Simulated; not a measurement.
# The substitutional impurity Te_N in AlN (F-43m) at charge −1, part 2 of 2

Wanted: the geometry of Te_N at charge −1 in AlN (F-43m), and the states that it brings. We take a cell of 54 host atoms with 1 N taken out and 1 Te put in.

Plane-wave PAW DFT, r2SCAN; relaxation and single points of a defect supercell at fixed charge in a uniform background.

So far: Set-up; Relaxing the atoms, r2SCAN.

### Step 3. Single point

Level of this step: plane-wave PAW DFT, r2SCAN; single point of a charged defect supercell on the structure relaxed with r2SCAN; PAW set soft_1.

The relaxed structure is kept and the sampling changed to a 2×2×2 shifted mesh. This run also reports how far each state near the gap is spread.

The sampling is now a 2×2×2 shifted mesh.

Contents of qm1.point/input.yaml:

```yaml
crystal:
  checkpoint: "../qm1.relax.run"
  host: checkpoint
total_charge: -1
basis:
  ecutwfc: 500
  xc_grid: 2
hamiltonian:
  xc: r2scan
  pseudopotentials: { kind: paw, paw: { folder: soft_1 } }
kpoints:
  mp_grid: { grid: [2, 2, 2], shift: [0.5, 0.5, 0.5] }
scf:
  occupations: { method: fermi_dirac, width: 0.01 }
  max_iter: 100
output:
  forces: true
  eigenvalues: true
  charged_corrections:
    epsilon: 4.64
    static_epsilon: 8.51
    defect_position: [0.416667, 0.416667, 0.416667]
  eigenstates: { localisation: true }
  populations: true
  band_densities: [{ bands: [v1, v1] }, { bands: [c1, c1] }]
  write_density: true
  write_potential: true
  volumetric_format: npy
checkpoint:
  read: "../qm1.relax.run"
  write: "../qm1.point.run"
  compress: false
  write_wavefunctions: false
  write_every: 100000
```

Launch:

```sh
> dft run input.yaml --threads 4 --pin off --max-ram 7536MiB --backend cpu --events-out ev --progress --plain --runs-dir out
```

Numbers of over 12 decimals in the logs are rounded to 6 here.

The program printed:

```text
[...]
crystal.checkpoint: the structure is that of <dir>, a `relax` run, at its step 9: its result, under r2scan at a charge of -1 e; 54 atoms read, 0 with a starting moment; crystal.structure_sha256 for this input is
[...]
Crystal: 54 atoms, lattice volume = 563.102 Å³
Basis set: ecut = 500 eV, 14331 PW (Γ), exchange–correlation on 144×144×144 points (8 copies of the dense FFT grid, shifted against one another)
Bands: 168, of which v1, the nominal top of the filled ones, is band 114 counted from 1 (113 counted from 0)
Symmetry: 1 space group operations
[...]
k-points: 4 of 8 (time reversal used)
[...]
SCF iter   7: F=-31656.639793 eV  HF=-31656.639793 eV  |F-HF|=2.07e-8  |Δ(HF+E_count)|=   1.36e-7  Δρ=3.95e-6  dr2=7.99e-8  dr2_τ=5.28e-9  ethr=4.39e-11  ⟨swp⟩=19.0  Hψ=6245  notcnv=0
SCF 1 converged in 7 iterations: F = -31656.639793 eV  dr2 = 7.99e-8
[...]
SCF converged after 7 iterations
Free energy (F): -31656.639793 eV
[...]
Internal energy: -31656.639793 eV  (E = F + TS)
E sigma→0 (E₀):  -31656.639793 eV
Fermi energy:    11.107314 eV
[...]
--- Forces (eV/Å), atoms counted from 1 ---
  atom   1  Al    -0.01007318     0.02850610    -0.01126868
  atom   2  N     -0.12517263     0.15996608    -0.13200945
  [... 7 atoms left out ...]
  atom  10  N      0.01874783    -0.04130108    -0.04416107
  [... 1 atom left out ...]
  atom  12  N     -0.02452574    -0.10560997     0.04464166
  [... 3 atoms left out ...]
  atom  16  N     -0.10976551    -0.07501119     0.18292149
  [... 10 atoms left out ...]
  atom  27  Al     0.00252517     0.03955128    -0.00263720
  atom  28  Te     0.00360095    -0.06020460    -0.01003330
  atom  29  Al     0.13484449     0.09940151    -0.02408056
  [... 2 atoms left out ...]
  atom  32  N      0.18036378    -0.08743567    -0.10244175
  atom  33  Al    -0.22475802     0.25918048    -0.23309179
  atom  34  N      0.01202615    -0.23760191     0.01044236
  [... 10 atoms left out ...]
  atom  45  Al    -0.02548905     0.10298539     0.13020899
  [... 9 atoms left out ...]
  max |Σ_I F_I| component: 1.35e-2 eV/Å
--- Charged-cell corrections in eV (Makov–Payne, q = -1.000 e, ε = 4.640 of the electrons, 8.510 with the ions) ---
[...]
E_corr1          = +0.542727  (monopole, q²α_M/2εL)
  F Makov-Payne    = n/a  (the rows are of the electrons' constant alone; dft place-levels tells what screens the charge)
[...]
--- Band table (eV) ---
[...]
[... further k-points left out ...]
--- Löwdin populations: 54 sites ---
  site symbol       q [e]
     0     Al      1.8979
     1      N      6.0582
  [... 7 atoms left out ...]
     9      N      6.0714
  [... 1 atom left out ...]
    11      N      6.0717
  [... 3 atoms left out ...]
    15      N      6.0863
  [... 10 atoms left out ...]
    26     Al      2.0883
    27     Te     15.7699
    28     Al      2.0894
  [... 2 atoms left out ...]
    31      N      6.0864
    32     Al      2.2936
    33      N      6.0857
  [... 10 atoms left out ...]
    44     Al      2.0895
  [... 9 atoms left out ...]
  spilling = 0.008614 (of n_electrons = 228.000000)
--- Band densities, each state counted as filled ---
  window                                       electrons  max residual (eV)  cut levels
  bands: [v1, v1]                               2.000000             2.4e-9           0
  bands: [c1, c1]                               2.000000             8.5e-5           0
```

The job ended after 53 s (4 threads of Intel Xeon Platinum 8259CL at 2.50GHz (Skylake/Cascade Lake), shared host; peak memory 2.6 GiB).

Under r2SCAN at a 2×2×2 shifted mesh the largest force component on this structure is 0.32 eV/Å, so it isn't at rest in these settings.

From eigenstates.tsv, first k-point; energies on the run's zero. The participation number counts the atoms that a state is spread over, of 54; bands count from 0.

| spin | band | energy (eV) | occupation | participation | largest share on | share |
| --- | --- | --- | --- | --- | --- | --- |
| both | 108 | 7.008 | 2.00 | 24.7 | N34 | 0.08 |
| both | 109 | 7.074 | 2.00 | 24.3 | N22 | 0.09 |
| both | 110 | 7.868 | 2.00 | 7.7 | Te28 | 0.29 |
| both | 111 | 8.223 | 2.00 | 8.3 | Te28 | 0.28 |
| both | 112 | 8.514 | 2.00 | 7.3 | Te28 | 0.28 |
| both | 113 | 10.500 | 2.00 | 12.2 | Al33 | 0.19 |
| both | 114 | 11.883 | 0.00 | 35.1 | Al27 | 0.07 |
| both | 115 | 12.114 | 0.00 | 37.6 | Al29 | 0.06 |
| both | 116 | 12.335 | 0.00 | 36.3 | Al27 | 0.08 |
| both | 117 | 12.726 | 0.00 | 47.1 | Al47 | 0.04 |
| both | 118 | 12.937 | 0.00 | 38.7 | Al13 | 0.06 |

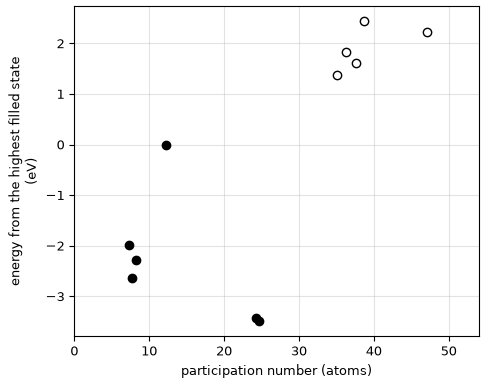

States next to the filling edge at the first k-point: energy against spread. Filled marks are occupied, open marks empty.

Under r2SCAN at the first k-point of a 2×2×2 shifted mesh, the highest filled state is spread over 12 of 54 atoms, and the lowest empty one, 1.38 eV above it, is spread over 35 of 54 atoms.

Valence electrons by atom (Löwdin), nearest atoms first, with the excess over far atoms of the same element, which can also hold differences between inequivalent host sites (the log counts sites from 0):

| atom | distance from the centre (Å) | electrons | excess |
| --- | --- | --- | --- |
| Te28 | 0.06 | 15.770 | - |
| Al29 | 2.33 | 2.089 | 0.154 |
| Al45 | 2.34 | 2.089 | 0.154 |
| Al27 | 2.34 | 2.088 | 0.153 |
| Al33 | 2.48 | 2.294 | 0.358 |
| N34 | 3.13 | 6.086 | 0.028 |
| N16 | 3.14 | 6.086 | 0.029 |
| N32 | 3.14 | 6.086 | 0.029 |

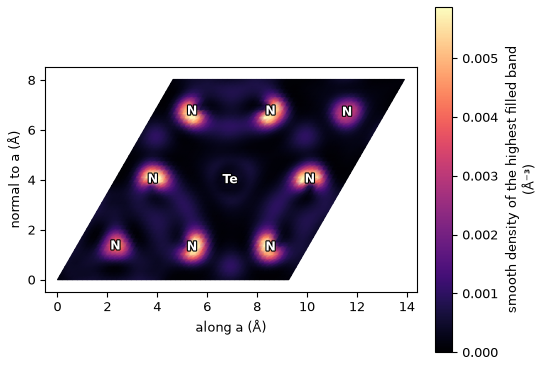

Smooth density of the highest filled band in the ac plane at fractional y = 0.417, through the centre, with atoms of N and Te within 0.45 Å of it.

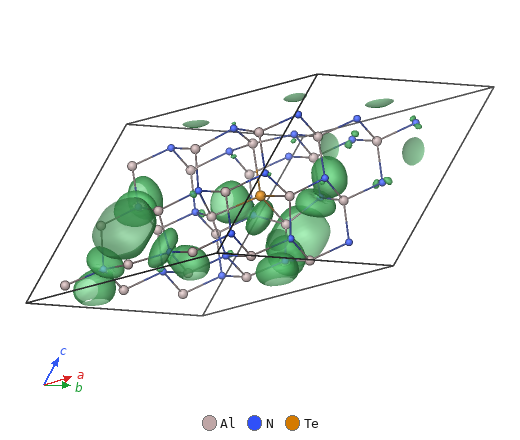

Surface of smooth density of the highest filled band = 0.0083 Å⁻³, which holds about 70 % of the integral of its size.

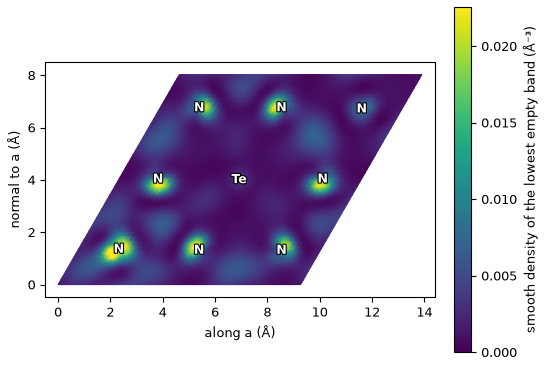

Smooth density of the lowest empty band in the ac plane at fractional y = 0.417, through the centre, with atoms of N and Te within 0.45 Å of it.

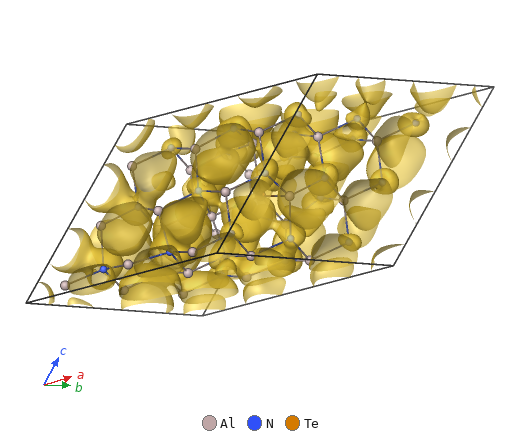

Surface of smooth density of the lowest empty band = 0.0035 Å⁻³, which holds about 70 % of the integral of its size.

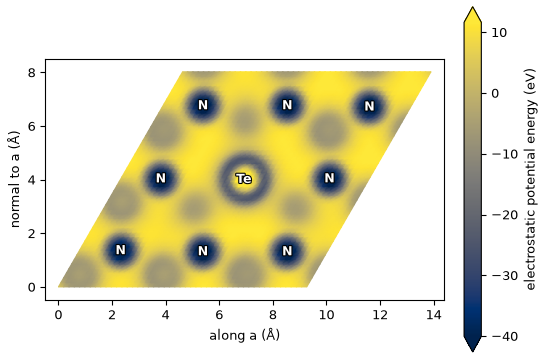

Electrostatic potential energy in the ac plane at fractional y = 0.417, through the centre, with atoms of N and Te within 0.45 Å of it. With pseudopotentials it is smooth inside the atoms' cores, unlike the true potential.

From the caveats of place-levels on the r2SCAN run of this state at a 2×2×2 shifted mesh, each cut to its opening words:

- charge −1: it parts from the run at its places by a charge that spreads by about 1.4 Å along one vector (1.3 Å or more is wide), by its potential at epsilon 4.64, taken [...]
- charge −1: its alignment with the host at atomic sites is doubtful: the mean over the far sites moves by +0.2467 eV from their farther parts to their nearer, more than [...]
- charge −1: the host's ions (past the first shell or, of a walk that freed a part, those that it held) aren't shown at rest: they stand up to 0.193 Å off their sites, 2.82 [...]

### Step 4. Summary of results

```json
{
 "charge": "−1",
 "total moment": "none, the run has no spin polarisation",
 "energy gained in the first finished relaxation of this state as set up": "17.82 eV, from the randomly displaced start",
 "largest displacement from the ideal sites": "0.59 Å",
 "neighbours of Te28": "Al 2.36, Al 2.36, Al 2.36, Al 2.42, N 3.09, N 3.09, N 3.09, N 3.14, N 3.14, N 3.14, N 3.15 Å",
 "move of Te28 off its site": "0.06 Å",
 "highest filled state at the first k-point": "spread over 12 of 54 atoms",
 "lowest empty state at the first k-point": "1.38 eV above it, spread over 35 of 54 atoms"
}
```

What this shows: At charge −1 the cell relaxes by 17.82 eV from its start (a figure that depends in part on that start) in its first finished relaxation; after the last one (r2SCAN) atoms stand up to 0.59 Å from the ideal sites; at the first k-point the highest filled state is spread over 12 of 54 atoms and the lowest empty one lies 1.38 eV above it. place-levels (r2SCAN) holds charge −1 at 0 μB, and puts (0/−1) at 4.19 eV above the valence top, with a gap of 3.92 eV. The energy fell by 17.816 eV from the randomly displaced start; against the sites as typed, Al33 ends farthest off, by 0.59 Å, once the mean shift is taken out. Against a neutral run at the same places, place-levels reads the difference in charge as wide (1.43 Å where it is widest against the cell, wide from 1.31 Å); the carrier so read can be that of either run. What this leaves open: r2SCAN makes the gap too small and tends to spread out bound carriers; spin–orbit coupling, which can matter with heavy atoms, is left out; force components of up to 0.32 eV/Å remain in a run at the final settings.

[Logs are printed without paths, hosts, clocks, repeated set-up lines and the standing remarks that a program may print on its own settings, such as how far it seeks lower states.]

[Hosts, paths, dates, database ids (printed as entryN), source tags and the programs' standing remarks are cut or masked in the printed files.]

[A defect's name tells the site on which it was built; relaxed atoms can leave that site.]

[For some hosts the program warned that the k-mesh of the response run may be too coarse for force constants and the static dielectric constant; such warnings are not shown here.]
